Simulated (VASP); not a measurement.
# Density of states of SrO

SrO (space group Fm3̄m, No. 225), a = 5.078 Å. Calculated in VASP with the LDA functional (13 × 13 × 13 k-points). The cell was relaxed with LDA. Zero is the top of the valence band.

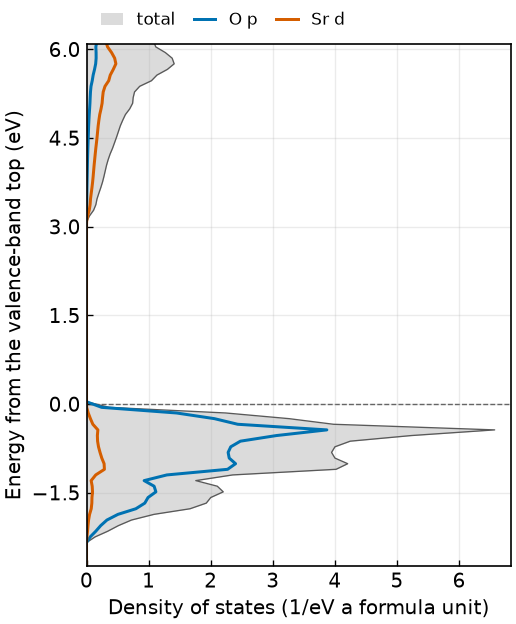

A gap of 3.10 eV parts the filled from the empty states on this mesh. A run along a band path gives 3.07 eV. The filled states reach without a break from zero down to about −2.2 eV and hold 6 electrons a formula unit; taken together they are mostly O p (about 55 %). The run's other 10 electrons a formula unit lie deeper. Gaps from LDA tend to fall short of measured ones. Shares are parts of the total, and like the curves by orbital they count only what lies inside spheres round the atoms.

The run (VASP, SCF and DOS, LDA, SrO, 2 atoms, k-mesh 13×13×13, cutoff 520 eV) took 23 s on 2 MPI ranks of AMD EPYC 7R43 (Zen 3), shared host.
